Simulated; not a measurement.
# Counting the atoms in a cell of LuBi

LuBi (space group Fm3̄m, No. 225); a = 6.134 Å. Cell and atoms were relaxed with PBEsol.

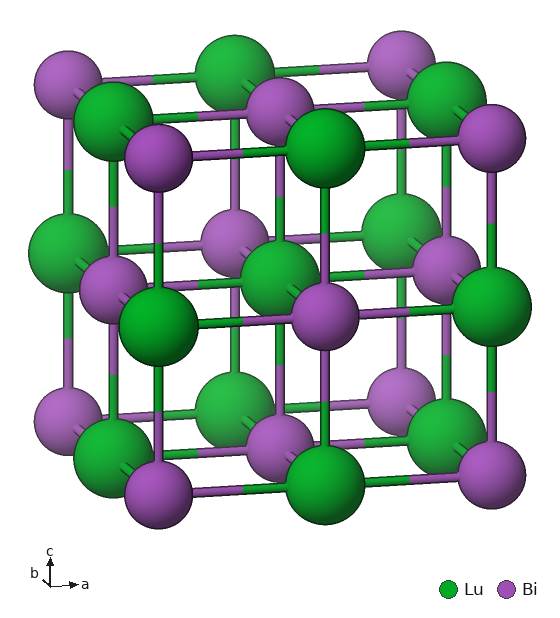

An atom on a face belongs half to this cell, one on an edge a quarter and one at a corner an eighth, since the neighbouring cells share it. That gives:

| element | place | drawn | share of each | atoms |
| --- | --- | --- | --- | --- |
| Lu | on an edge | 12 | 1/4 | 3 |
| Lu | inside | 1 | 1 | 1 |
| Bi | at a corner | 8 | 1/8 | 1 |
| Bi | on a face | 6 | 1/2 | 3 |

So the cell holds 4 Lu and 4 Bi, which is four formula units of LuBi.

Its volume is 230.78 Å³ and the atoms in it weigh 1535.79 u, so the density is 1535.79 × 1.6605 / 230.78 = 11.05 g/cm³.

The structure is taken as given: this run doesn't tell whether it is the form that the compound takes at room conditions.

Measured cost: 3.9 s on 4 threads of Arm Neoverse V1, shared host (cell relaxation, PBEsol, LuBi, 2 atoms, k-mesh 12×12×12, cutoff 420 eV).
